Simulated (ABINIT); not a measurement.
# Si: geometry relaxation (part 1 of 4)

- system: Si (Fmmm, 4 atoms in the cell)
- method: Kohn-Sham DFT of a periodic cell, LDA, JTH PAW LDA v2.0, no spin polarisation (ABINIT 10.8.3)

The structure derives from a Materials Project entry.

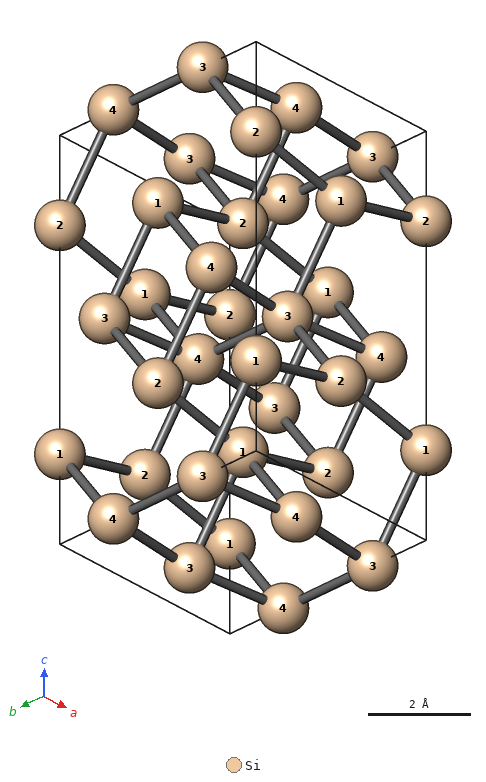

*The input geometry (ball-and-stick view of the cell 4 times as large as that of the calculation, set on its symmetry axes, seen at an oblique angle; atoms are numbered from 1 in the order of the input).*

Input file:
```
# Pseudopotentials
pp_dirpath "./"
pseudos "Si.LDA_PW-JTH.xml"

# Structure
acell 3*1.0
rprim
     0.0000000000     5.0264796465     8.7744586245
     4.5774226902     0.0000000000     8.7744586245
     4.5774226902     5.0264796465     0.0000000000
ntypat 1
znucl 14
natom 4
typat 1 1 1 1
xcart
     4.5774226902     5.0264796465     3.8648103300
     4.5774226902     5.0264796465    13.6841069190
     4.5774226902     2.7404942062     8.7744586245
     4.5774226902     7.3124650868     8.7744586245
chkprim 0
chksymtnons 0
tolsym 1.0e-6

# Plane-wave basis
ecut 15.0
pawecutdg 30.0

# k points
kptopt 1
ngkpt 8 8 8
nshiftk 1
shiftk 0.0 0.0 0.0

# Exchange and correlation
ixc 7

# Bands and occupations
nband 12
occopt 3
tsmear 0.05 eV

# SCF cycle
nstep 100
tolvrs 1.0e-9

# Output
iomode 3
prtwf 0
prtden 0
prteig 0
prtebands 0

# Relaxation
ionmov 22
ntime 60
tolmxf 0.0002
optcell 2
dilatmx 1.08
ecutsm 0.5
```

Launch command:
```bash
mpirun --bind-to none -np 4 abinit run.abi > log 2>&1
```

What the program printed:
```
.Version 10.8.3 of ABINIT
 Symmetries : space group Fm m m (# 69); Bravais oF (face-center ortho.)
================================================================================
 Values of the parameters that define the memory need of the present run
     intxc =       0    ionmov =      22      iscf =      17    lmnmax =       8
     lnmax =       4     mgfft =      40  mpssoang =       2    mqgrid =    3001
     natom =       4  nloc_mem =       2    nspden =       1   nspinor =       1
    nsppol =       1      nsym =       8    n1xccc =       1    ntypat =       1
    occopt =       3   xclevel =       1
       mpw =        1428          nfft =       64000          nkpt =          95
Pmy_natom=         1
 PAW method is used; the additional fine FFT grid is defined by:
   mgfftf=        54    nfftf =    157464
================================================================================
================================================================================

--------------------------------------------------------------------------------
------------- Echo of variables that govern the present computation ------------
--------------------------------------------------------------------------------
 -outvars: echo values of preprocessed input variables --------
            acell      1.0000000000E+00  1.0000000000E+00  1.0000000000E+00 Bohr
              amu      2.80855000E+01
          chkprim           0
      chksymtnons           0
          dilatmx      1.08000000E+00
             ecut      1.50000000E+01 Hartree
           ecutsm      5.00000000E-01 Hartree
           ionmov          22
                       outvar_i_n : Printing only first  50 k-points.
              ixc           7
                       outvar_i_n : Printing only first  50 k-points.
         kptrlatt        8    0    0      0    8    0      0    0    8
          kptrlen      5.43872315E+01
            natom           4
            nband          12
            ngfft          40      40      40
          ngfftdg          54      54      54
             nkpt          95
            nstep         100
             nsym           8
            ntime          60
           ntypat           1
                       prtocc : prtvol=0, do not print more k-points.
           occopt           3
          optcell           2
        pawecutdg      3.00000000E+01 Hartree
           prtden           0
        prtebands           0
           prteig           0
            prtwf           0
            rprim      0.0000000000E+00  5.0264796465E+00  8.7744586245E+00
                       4.5774226902E+00  0.0000000000E+00  8.7744586245E+00
                       4.5774226902E+00  5.0264796465E+00  0.0000000000E+00
          spgroup          69
           tolmxf      2.00000000E-04
           tolsym      1.00000000E-06
           tolvrs      1.00000000E-09
           tsmear      1.83746611E-03 Hartree
            typat      1  1  1  1
           useylm           1
                       outvars : Printing only first  50 k-points.
           xangst      2.4222677707E+00  2.6598984782E+00  2.0451695497E+00
                       2.4222677707E+00  2.6598984782E+00  7.2413175282E+00
                       2.4222677707E+00  1.4502070795E+00  4.6432435389E+00
                       2.4222677707E+00  3.8695898768E+00  4.6432435389E+00
            xcart      4.5774226902E+00  5.0264796465E+00  3.8648103300E+00
                       4.5774226902E+00  5.0264796465E+00  1.3684106919E+01
                       4.5774226902E+00  2.7404942062E+00  8.7744586245E+00
                       4.5774226902E+00  7.3124650868E+00  8.7744586245E+00
             xred      2.2023070000E-01  2.2023070000E-01  7.7976930000E-01
                       7.7976930000E-01  7.7976930000E-01  2.2023070000E-01
                       2.7260572000E-01  7.2739428000E-01  2.7260572000E-01
                       7.2739428000E-01  2.7260572000E-01  7.2739428000E-01
            znucl       14.00000

================================================================================

 chkinp: Checking input parameters for consistency.

================================================================================
== DATASET  1 ==================================================================

--- !DatasetInfo
iteration_state: {dtset: 1, }
dimensions: {natom: 4, nkpt: 95, mband: 12, nsppol: 1, nspinor: 1, nspden: 1, mpw: 1428, }
cutoff_energies: {ecut:  15.0, pawecutdg:  30.0, }
electrons: {nelect:   1.60000000E+01, charge:   0.00000000E+00, occopt:   3.00000000E+00, tsmear:   1.83746611E-03, }
meta: {optdriver: 0, ionmov: 22, optcell: 2, iscf: 17, paral_kgb: 0, }
...

 Exchange-correlation functional for the present dataset will be:
  LDA: Perdew-Wang 92 LSD fit to Ceperley-Alder data - ixc=7
  J.P.Perdew and Y.Wang, PRB 45, 13244 (1992)

 Real(R)+Recip(G) space primitive vectors, cartesian coordinates (Bohr,Bohr^-1):
 R(1)=  0.0000000  5.0264796  8.7744586  G(1)= -0.1092318  0.0994732  0.0569836
 R(2)=  4.5774227  0.0000000  8.7744586  G(2)=  0.1092318 -0.0994732  0.0569836
 R(3)=  4.5774227  5.0264796  0.0000000  G(3)=  0.1092318  0.0994732 -0.0569836
 Unit cell volume ucvol=  4.0377114E+02 bohr^3
 Angles (23,13,12)=  7.18551805E+01  6.84375524E+01  3.97072671E+01 degrees

 Coarse grid specifications (used for wave-functions):

 getcut: wavevector=  0.0000  0.0000  0.0000  ngfft=  40  40  40
         ecut(hartree)=     17.496   => boxcut(ratio)=   2.10082

 Fine grid specifications (used for densities):

 getcut: wavevector=  0.0000  0.0000  0.0000  ngfft=  54  54  54
         ecut(hartree)=     34.992   => boxcut(ratio)=   2.00619

--- Pseudopotential description ------------------------------------------------
- pspini: atom type   1  psp file is ./Si.LDA_PW-JTH.xml
 Pseudopotential format is: paw10
 basis_size (lnmax)=  4 (lmn_size=  8), orbitals=   0   0   1   1
 Spheres core radius: rc_sph= 1.90944987
 Shapefunction is BESSEL type: shapef(r,l)=aa(1,l)*jl(q(1,l)*r)+aa(2,l)*jl(q(2,l)*r)
 Radius for shape functions =  1.60149249
 Compensation charge density is not taken into account in XC energy/potential

   2.50895349E+02                                ecore*ucvol(ha*bohr**3)
--------------------------------------------------------------------------------

================================================================================

=== [ionmov=22] Limited-memory Broyden-Fletcher-Goldfarb-Shanno method
================================================================================

--- Iteration: ( 1/60) Internal Cycle: (1/1)
--------------------------------------------------------------------------------

---SELF-CONSISTENT-FIELD CONVERGENCE--------------------------------------------

--- !BeginCycle
iteration_state: {dtset: 1, itime: 1, icycle: 1, }
solver: {iscf: 17, nstep: 100, nline: 4, wfoptalg: 10, }
tolerances: {tolvrs: 1.00E-09, }
...

     iter   Etot(hartree)      deltaE(h)  residm     nres2
 ETOT  1  -16.002013264143    -1.600E+01 2.783E-01 3.459E+00
 ETOT  2  -16.047507058456    -4.549E-02 1.395E-02 5.012E-01
 ETOT  3  -16.047054763290     4.523E-04 3.595E-03 2.309E-02
 ETOT  4  -16.047051189142     3.574E-06 7.316E-04 2.435E-04
 ETOT  5  -16.047051833043    -6.439E-07 6.047E-04 7.767E-06
 ETOT  6  -16.047051908732    -7.569E-08 3.254E-04 5.560E-07
 ETOT  7  -16.047051915678    -6.945E-09 2.118E-04 3.661E-08
 ETOT  8  -16.047051916630    -9.524E-10 1.768E-04 8.876E-10

 At SCF step    8       nres2   =  8.88E-10 < tolvrs=  1.00E-09 =>converged.

 Cartesian components of stress tensor (hartree/bohr^3)
  sigma(1 1)=  1.03851619E-05  sigma(3 2)=  0.00000000E+00
  sigma(2 2)=  5.49766762E-06  sigma(3 1)=  0.00000000E+00
  sigma(3 3)=  4.82090912E-05  sigma(2 1)=  0.00000000E+00

--- !ResultsGS
iteration_state: {dtset: 1, itime: 1, icycle: 1, }
comment   : Summary of ground state results
lattice_vectors:
- [  0.0000000,   5.0264796,   8.7744586, ]
- [  4.5774227,   0.0000000,   8.7744586, ]
- [  4.5774227,   5.0264796,   0.0000000, ]
lattice_lengths: [  10.11220,    9.89666,    6.79840, ]
lattice_angles: [ 71.855,  68.438,  39.707, ] # degrees, (23, 13, 12)
lattice_volume:   4.0377114E+02
convergence: {deltae: -9.524E-10, res2:  8.876E-10, residm:  1.768E-04, diffor: null, }
etotal    :  -1.60470519E+01
entropy   :   0.00000000E+00
fermie    :   3.18719430E-01
cartesian_stress_tensor: # hartree/bohr^3
- [  1.03851619E-05,   0.00000000E+00,   0.00000000E+00, ]
- [  0.00000000E+00,   5.49766762E-06,   0.00000000E+00, ]
- [  0.00000000E+00,   0.00000000E+00,   4.82090912E-05, ]
pressure_GPa:  -6.2855E-01
xred      :
- [  2.2023E-01,   2.2023E-01,   7.7977E-01, Si]
- [  7.7977E-01,   7.7977E-01,   2.2023E-01, Si]
- [  2.7261E-01,   7.2739E-01,   2.7261E-01, Si]
- [  7.2739E-01,   2.7261E-01,   7.2739E-01, Si]
cartesian_forces: # hartree/bohr
- [ -1.26621996E-19,   9.25415907E-20,   1.45584666E-03, ]
- [  2.35042213E-19,  -2.00961808E-19,  -1.45584666E-03, ]
- [ -7.82174228E-20,  -3.17269115E-04,   8.44777777E-21, ]
- [ -3.02027945E-20,   3.17269115E-04,  -8.44777777E-21, ]
force_length_stats: {min:   3.17269115E-04, max:   1.45584666E-03, mean:   8.86557887E-04, }
...

 Integrated electronic density in atomic spheres:
 ------------------------------------------------
 Atom  Sphere_radius  Integrated_density
    1        1.90945          1.51313514
    2        1.90945          1.51313514
    3        1.90945          1.54565255
    4        1.90945          1.54565255

---OUTPUT-----------------------------------------------------------------------

 Cartesian coordinates (xcart) [bohr]
  4.57742269020000E+00  5.02647964650000E+00  3.86481033000000E+00
  4.57742269020000E+00  5.02647964650000E+00  1.36841069190000E+01
  4.57742269020000E+00  2.74049420620000E+00  8.77445862450000E+00
  4.57742269020000E+00  7.31246508680000E+00  8.77445862450000E+00
 Reduced coordinates (xred)
  2.20230700000607E-01  2.20230700000607E-01  7.79769299999393E-01
  7.79769299999393E-01  7.79769299999393E-01  2.20230700000607E-01
  2.72605720000104E-01  7.27394279999896E-01  2.72605720000104E-01
  7.27394279999896E-01  2.72605720000104E-01  7.27394279999896E-01
 Cartesian forces (fcart) [Ha/bohr]; max,rms= 1.45585E-03 6.08297E-04 (free atoms)
 -1.26621996012136E-19  9.25415907120516E-20  1.45584665868236E-03
  2.35042213260686E-19 -2.00961807960602E-19 -1.45584665868236E-03
 -7.82174227588953E-20 -3.17269114677220E-04  8.44777777220302E-21
 -3.02027944896552E-20  3.17269114677220E-04 -8.44777777220302E-21
 Gradient of E wrt nuclear positions in reduced coordinates (gred)
 -1.27742662702250E-02 -1.27742662702250E-02  1.14443975455505E-19
  1.27742662702250E-02  1.27742662702250E-02 -6.57571226964856E-20
  1.59474674738812E-03  2.83909529174367E-19  1.59474674738812E-03
 -1.59474674738812E-03  2.12375633335561E-19 -1.59474674738812E-03
 Scale of Primitive Cell (acell) [bohr]
  1.00000000000000E+00  1.00000000000000E+00  1.00000000000000E+00
 Real space primitive translations (rprimd) [bohr]
  0.00000000000000E+00  5.02647964650000E+00  8.77445862450000E+00
  4.57742269020000E+00  0.00000000000000E+00  8.77445862450000E+00
  4.57742269020000E+00  5.02647964650000E+00  0.00000000000000E+00
 Unitary Cell Volume (ucvol) [Bohr^3]=  4.03771138565705E+02
 Angles (23,13,12)= [degrees]
  7.18551804897592E+01  6.84375524153936E+01  3.97072670948472E+01
 Lengths [Bohr]
  1.01122016292072E+01  9.89666219681263E+00  6.79840393926667E+00
 Stress tensor in cartesian coordinates (strten) [Ha/bohr^3]
  1.03851619042007E-05  0.00000000000000E+00  0.00000000000000E+00
  0.00000000000000E+00  5.49766762203614E-06  0.00000000000000E+00
  0.00000000000000E+00  0.00000000000000E+00  4.82090911774571E-05
 Total energy (etotal) [Ha]= -1.60470519166302E+01

--- Iteration: ( 2/60) Internal Cycle: (1/1)
--------------------------------------------------------------------------------

---SELF-CONSISTENT-FIELD CONVERGENCE--------------------------------------------

--- !BeginCycle
iteration_state: {dtset: 1, itime: 2, icycle: 1, }
solver: {iscf: 17, nstep: 100, nline: 4, wfoptalg: 10, }
tolerances: {tolvrs: 1.00E-09, }
...

     iter   Etot(hartree)      deltaE(h)  residm     nres2
 ETOT  1  -16.047092808770    -1.605E+01 4.292E+01 1.490E-03
 ETOT  2  -16.047095727915    -2.919E-06 9.028E-03 8.836E-05
 ETOT  3  -16.047095559216     1.687E-07 1.514E-04 1.186E-05
 ETOT  4  -16.047095562924    -3.708E-09 7.351E-05 9.073E-08
 ETOT  5  -16.047095579238    -1.631E-08 1.273E-05 2.562E-09
 ETOT  6  -16.047095585563    -6.325E-09 1.178E-05 2.666E-10

 At SCF step    6       nres2   =  2.67E-10 < tolvrs=  1.00E-09 =>converged.

 Cartesian components of stress tensor (hartree/bohr^3)
  sigma(1 1)=  3.88325354E-06  sigma(3 2)=  0.00000000E+00
  sigma(2 2)=  1.35532671E-07  sigma(3 1)=  0.00000000E+00
  sigma(3 3)=  4.22128812E-05  sigma(2 1)=  0.00000000E+00

--- !ResultsGS
iteration_state: {dtset: 1, itime: 2, icycle: 1, }
comment   : Summary of ground state results
lattice_vectors:
- [  0.0000000,   5.0256506,   8.7617684, ]
- [  4.5759966,   0.0000000,   8.7617684, ]
- [  4.5759966,   5.0256506,   0.0000000, ]
lattice_lengths: [  10.10078,    9.88475,    6.79683, ]
lattice_angles: [ 71.840,  68.414,  39.746, ] # degrees, (23, 13, 12)
lattice_volume:   4.0299508E+02
convergence: {deltae: -6.325E-09, res2:  2.666E-10, residm:  1.178E-05, diffor: null, }
etotal    :  -1.60470956E+01
entropy   :   0.00000000E+00
fermie    :   3.19626238E-01
cartesian_stress_tensor: # hartree/bohr^3
- [  3.88325354E-06,   0.00000000E+00,   0.00000000E+00, ]
- [  0.00000000E+00,   1.35532671E-07,   0.00000000E+00, ]
- [  0.00000000E+00,   0.00000000E+00,   4.22128812E-05, ]
pressure_GPa:  -4.5339E-01
xred      :
- [  2.2055E-01,   2.2055E-01,   7.7945E-01, Si]
- [  7.7945E-01,   7.7945E-01,   2.2055E-01, Si]
- [  2.7257E-01,   7.2743E-01,   2.7257E-01, Si]
- [  7.2743E-01,   2.7257E-01,   7.2743E-01, Si]
cartesian_forces: # hartree/bohr
- [ -3.99760648E-19,   3.24702781E-19,   1.37721809E-03, ]
- [  4.43640633E-19,  -5.07246364E-19,  -1.37721809E-03, ]
- [ -1.69863915E-20,  -3.43569904E-04,   3.98232577E-20, ]
- [ -2.68935934E-20,   3.43569904E-04,   4.94464568E-20, ]
force_length_stats: {min:   3.43569904E-04, max:   1.37721809E-03, mean:   8.60393999E-04, }
...

 Integrated electronic density in atomic spheres:
 ------------------------------------------------
 Atom  Sphere_radius  Integrated_density
    1        1.90945          1.51705476
    2        1.90945          1.51705476
    3        1.90945          1.54724381
    4        1.90945          1.54724381

---OUTPUT-----------------------------------------------------------------------
```

The LDA cell relaxation behind this (4 atoms in its input) took 96 s (wall time) on 4 MPI ranks of Arm Neoverse V1. The host was shared, so the time is rough.
